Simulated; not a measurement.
## Zr$_{2}$Rh: a changed input and its effect

System: Zr$_{2}$Rh (I4/mcm, 6 atoms in the cell).
Method of run 1: DFT r2SCAN, scalar-relativistic, plane waves, PAW, no spin polarisation.

The structure derives from an entry of the Crystallography Open Database. Text and figures count atoms from 1; the logs count them from 0 in places.

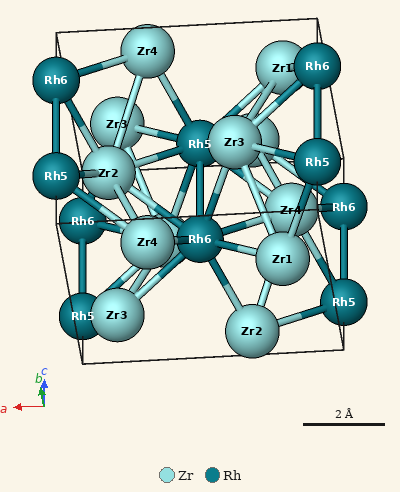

Fig. 1: The structure as given in the input (ball-and-stick view of the cell 2 times as large as that of the calculation, set on its symmetry axes, seen at an oblique angle; atoms are numbered from 1 in the order of the input). An atom can appear more than once, as a periodic image.

**Input, run 1**
```yaml
crystal:
  lattice:
    - [-3.248, 3.248, 2.8025]
    - [3.248, -3.248, 2.8025]
    - [3.248, 3.248, -2.8025]
  atoms:
    - { symbol: Zr, position: [0.6667, 0.1667, 0.8334] }
    - { symbol: Zr, position: [0.1667, 0.3333, 0.5] }
    - { symbol: Zr, position: [0.3333, 0.8333, 0.1666] }
    - { symbol: Zr, position: [0.8333, 0.6667, 0.5] }
    - { symbol: Rh, position: [0.25, 0.25, 0.0] }
    - { symbol: Rh, position: [0.75, 0.75, 0.0] }
basis:
  ecutwfc: 500
kpoints:
  mp_grid: { grid: [4, 4, 4] }
hamiltonian:
  xc: r2scan
scf:
  occupations: { method: gaussian, width: 0.1 }
output:
  forces: true
  stress: true
  eigenvalues: true
```

Command:
```bash
dft run input.yaml --threads 1 --pin off --max-ram 2560MiB --backend cpu --events-out ev --progress --plain --runs-dir out
```

Hardware: 1 thread of Arm Neoverse V2, 24 GiB of memory available, shared host.

**Output, shortened to warnings, some set-up lines, iterations and results (run 1)**
```
Basis set: ecut = 500 eV, 3023 PW (Γ), exchange–correlation on 160×160×160 points (64 copies of the dense FFT grid, shifted against one another)
Symmetry: 16 space group operations
k-points: 13 of 64
Initial density: superposition of atomic densities (neutral atoms: chi_scale 0, normalization atom), corrected by the library's trained network
[...]
SCF iter   1: F=—  HF=-29614.161319 eV  |F-HF|=—  |Δ(HF+E_count)|=         —  Δρ=1.28e-2  dr2=3.32e-1  dr2_τ=5.38e-2  ethr=1.77e-3  ⟨swp⟩=4.5  Hψ=2071  notcnv=0
SCF iter   2: F=—  HF=-29614.238773 eV  |F-HF|=—  |Δ(HF+E_count)|=   7.75e-2  Δρ=7.00e-3  dr2=3.36e-2  dr2_τ=1.37e-2  ethr=4.05e-4  ⟨swp⟩=2.2  Hψ=1065  notcnv=0  defer=24
SCF iter   3: F=—  HF=-29614.240638 eV  |F-HF|=—  |Δ(HF+E_count)|=   1.87e-3  Δρ=3.52e-3  dr2=1.32e-2  dr2_τ=4.01e-4  ethr=4.10e-5  ⟨swp⟩=2.8  Hψ=1102  notcnv=0  defer=24
SCF iter   4: F=—  HF=-29614.240739 eV  |F-HF|=—  |Δ(HF+E_count)|=   1.00e-4  Δρ=7.55e-4  dr2=1.08e-3  dr2_τ=4.50e-5  ethr=1.60e-5  ⟨swp⟩=2.8  Hψ=1198  notcnv=0  defer=24
SCF iter   5: F=—  HF=-29614.240862 eV  |F-HF|=—  |Δ(HF+E_count)|=   1.23e-4  Δρ=3.59e-4  dr2=2.43e-4  dr2_τ=1.33e-5  ethr=1.31e-6  ⟨swp⟩=2.0  Hψ=844  notcnv=0  defer=24
SCF iter   6: F=—  HF=-29614.240867 eV  |F-HF|=—  |Δ(HF+E_count)|=   5.11e-6  Δρ=5.04e-5  dr2=3.81e-6  dr2_τ=5.32e-7  ethr=2.97e-7  ⟨swp⟩=2.0  Hψ=833  notcnv=0  defer=24
SCF iter   7: F=—  HF=-29614.240868 eV  |F-HF|=—  |Δ(HF+E_count)|=   2.76e-7  Δρ=1.47e-5  dr2=3.49e-7  dr2_τ=9.06e-9  ethr=4.65e-9  ⟨swp⟩=2.0  Hψ=1037  notcnv=0  defer=24
SCF iter   8: F=-29614.240868 eV  HF=-29614.240868 eV  |F-HF|=1.05e-8  |Δ(HF+E_count)|=   6.06e-8  Δρ=4.07e-6  dr2=2.29e-8  dr2_τ=1.94e-9  ethr=1.22e-10  ⟨swp⟩=9.0  Hψ=2502  …
SCF 1 converged in 8 iterations: F = -29614.240868 eV  dr2 = 2.29e-8
SCF converged after 8 iterations
Free energy (F): -29614.240868 eV
Harris-Foulkes:  -29614.240868 eV  (|F-HF|=1.05e-8)
Internal energy: -29614.209255 eV  (E = F + TS)
E sigma→0 (E₀):  -29614.225061 eV
Entropy (-TS):   -0.031612 eV (-5.269 meV/atom)
Fermi energy:    16.137817 eV
--- Per-component energies (eV) ---
  E_band       = -730.885769
  E_kinetic    = 2478.244520
  E_local      = -6975.247858  (includes V_loc(G=0)·N_el)
  E_nonlocal   = 1028.485838
  E_hartree    = 2496.902236
  E_xc         = -1057.504441
  E_vxc        = -1475.753125  (∫ρ·V_xc dr)
  E_paw        = -19092.378613  (= ΣΔE_a)
  E_vpaw       = -873.859012  (= ΣTr[D̂ρ^β])
  E_aug_tail   = 0.001287  (compensation charges beyond the density's cutoff)
  E_vtau       = 93.448780  (kinetic-family band-sum trace: ∫τ·v_τ [+ j·A + Jᵃ·Aᵃ] dr)
  E_ewald      = -8491.313339
  E_core_change = -1.398885  (= ΣΔE_core)
  E_smearing   = -0.031612  (= −TS)
  E_closure    = -0.000000  (closes the sum)
  Σ components = -29614.240868   (vs F -29614.240868, Δ=0.00e0)
--- Forces (eV/Å), atoms counted from 1 ---
  atom   1  Zr    -0.09501680    -0.09501680    -0.00000000
  atom   2  Zr     0.09501680    -0.09501680     0.00000000
  atom   3  Zr     0.09501680     0.09501680     0.00000000
  atom   4  Zr    -0.09501680     0.09501680     0.00000000
  atom   5  Rh    -0.00000000     0.00000000     0.00000000
  atom   6  Rh     0.00000000     0.00000000     0.00000000
  max |Σ_I F_I| component: 2.78e-17 eV/Å
--- Stress (GPa, compression-positive) ---
        0.336888       0.000000       0.000000
        0.000000       0.336888       0.000000
        0.000000      -0.000000       2.595410
  P = ⅓ Tr σ = 1.0897 GPa (10.897 kbar)
```

The input of run 2 differs as follows (lines with − go, lines with + come):
```diff
-  mp_grid: { grid: [4, 4, 4] }
+  mp_grid: { grid: [8, 8, 8] }
+  populations: true
+  write_density: true
+  write_potential: true
+  elf: true
+  volumetric_format: npy
```

Predict how the results change.

The free energy of run 2 is 4.7 meV per atom higher, which measures how much it depends on this numerical setting. The largest force goes from 0.134 to 0.068 eV/Å. The number of SCF iterations is the same. The irreducible k-points go from 13 to 59. On the same kind of shared host run 2 took about 4.7 times as long.

**Output, shortened to warnings, some set-up lines, iterations and results (run 2)**
```
Basis set: ecut = 500 eV, 3023 PW (Γ), exchange–correlation on 160×160×160 points (64 copies of the dense FFT grid, shifted against one another)
Symmetry: 16 space group operations
k-points: 59 of 512
Initial density: superposition of atomic densities (neutral atoms: chi_scale 0, normalization atom), corrected by the library's trained network
[...]
SCF iter   1: F=—  HF=-29614.131604 eV  |F-HF|=—  |Δ(HF+E_count)|=         —  Δρ=1.28e-2  dr2=3.40e-1  dr2_τ=5.43e-2  ethr=1.77e-3  ⟨swp⟩=4.3  Hψ=9446  notcnv=0
SCF iter   2: F=—  HF=-29614.210116 eV  |F-HF|=—  |Δ(HF+E_count)|=   7.85e-2  Δρ=7.11e-3  dr2=3.52e-2  dr2_τ=1.40e-2  ethr=4.15e-4  ⟨swp⟩=2.2  Hψ=4831  notcnv=0  defer=115
SCF iter   3: F=—  HF=-29614.212141 eV  |F-HF|=—  |Δ(HF+E_count)|=   2.03e-3  Δρ=3.57e-3  dr2=1.45e-2  dr2_τ=4.04e-4  ethr=4.30e-5  ⟨swp⟩=2.5  Hψ=4388  notcnv=0  defer=115
SCF iter   4: F=—  HF=-29614.212287 eV  |F-HF|=—  |Δ(HF+E_count)|=   1.46e-4  Δρ=8.08e-4  dr2=1.14e-3  dr2_τ=4.98e-5  ethr=1.77e-5  ⟨swp⟩=3.0  Hψ=5266  notcnv=0  defer=115
SCF iter   5: F=—  HF=-29614.212441 eV  |F-HF|=—  |Δ(HF+E_count)|=   1.54e-4  Δρ=4.11e-4  dr2=3.25e-4  dr2_τ=1.72e-5  ethr=1.39e-6  ⟨swp⟩=2.0  Hψ=3813  notcnv=0  defer=115
SCF iter   6: F=—  HF=-29614.212447 eV  |F-HF|=—  |Δ(HF+E_count)|=   5.99e-6  Δρ=5.04e-5  dr2=3.24e-6  dr2_τ=5.85e-7  ethr=3.97e-7  ⟨swp⟩=2.0  Hψ=3769  notcnv=0  defer=115
SCF iter   7: F=—  HF=-29614.212450 eV  |F-HF|=—  |Δ(HF+E_count)|=   2.33e-6  Δρ=1.70e-5  dr2=4.51e-7  dr2_τ=1.37e-8  ethr=3.95e-9  ⟨swp⟩=2.0  Hψ=4522  notcnv=0  defer=115
SCF iter   8: F=-29614.212450 eV  HF=-29614.212450 eV  |F-HF|=1.97e-8  |Δ(HF+E_count)|=   9.04e-8  Δρ=5.17e-6  dr2=3.78e-8  dr2_τ=3.15e-9  ethr=1.22e-10  ⟨swp⟩=13.0  Hψ=19719 …
SCF 1 converged in 8 iterations: F = -29614.212450 eV  dr2 = 3.78e-8
SCF converged after 8 iterations
Free energy (F): -29614.212450 eV
Harris-Foulkes:  -29614.212450 eV  (|F-HF|=1.97e-8)
Internal energy: -29614.172648 eV  (E = F + TS)
E sigma→0 (E₀):  -29614.192549 eV
Entropy (-TS):   -0.039802 eV (-6.634 meV/atom)
Fermi energy:    16.143198 eV
--- Per-component energies (eV) ---
  E_band       = -730.772106
  E_kinetic    = 2478.220919
  E_local      = -6975.185453  (includes V_loc(G=0)·N_el)
  E_nonlocal   = 1028.396852
  E_hartree    = 2496.937285
  E_xc         = -1057.488400
  E_vxc        = -1475.713448  (∫ρ·V_xc dr)
  E_paw        = -19092.342914  (= ΣΔE_a)
  E_vpaw       = -873.790025  (= ΣTr[D̂ρ^β])
  E_aug_tail   = 0.001287  (compensation charges beyond the density's cutoff)
  E_vtau       = 93.437080  (kinetic-family band-sum trace: ∫τ·v_τ [+ j·A + Jᵃ·Aᵃ] dr)
  E_ewald      = -8491.313339
  E_core_change = -1.398885  (= ΣΔE_core)
  E_smearing   = -0.039802  (= −TS)
  E_closure    = -0.000000  (closes the sum)
  Σ components = -29614.212450   (vs F -29614.212450, Δ=0.00e0)
--- Forces (eV/Å), atoms counted from 1 ---
  atom   1  Zr    -0.04830400    -0.04830400     0.00000000
  atom   2  Zr     0.04830400    -0.04830400     0.00000000
  atom   3  Zr     0.04830400     0.04830400     0.00000000
  atom   4  Zr    -0.04830400     0.04830400     0.00000000
  atom   5  Rh     0.00000000     0.00000000     0.00000000
  atom   6  Rh     0.00000000     0.00000000     0.00000000
  max |Σ_I F_I| component: 6.94e-18 eV/Å
--- Stress (GPa, compression-positive) ---
        0.646488       0.000000       0.000000
        0.000000       0.646488       0.000000
        0.000000       0.000000       1.650569
  P = ⅓ Tr σ = 0.9812 GPa (9.812 kbar)
--- Löwdin populations: 6 sites ---
  site symbol       q [e]
     0     Zr     11.8166
     1     Zr     11.8166
     2     Zr     11.8166
     3     Zr     11.8166
     4     Rh     17.1235
     5     Rh     17.1235
  spilling = 0.005933 (of n_electrons = 82.000000)
```

**The two runs side by side**

| quantity | run 1 | run 2 |
| --- | --- | --- |
| outcome | converged | converged |
| free energy per atom (eV) | −4935.7068 | −4935.7021 |
| energy per atom, smearing taken to zero (eV) | −4935.7042 | −4935.6988 |
| gap on the mesh (eV) | 0.00 | 0.00 |
| pressure (GPa) | 1.09 | 0.98 |
| largest force (eV/Å) | 0.134 | 0.068 |
| SCF iterations | 8 | 8 |
| irreducible k-points | 13 | 59 |
| plane waves at Γ | 3023 | 3023 |
| wall time (shared host) | 10 s | 49 s |
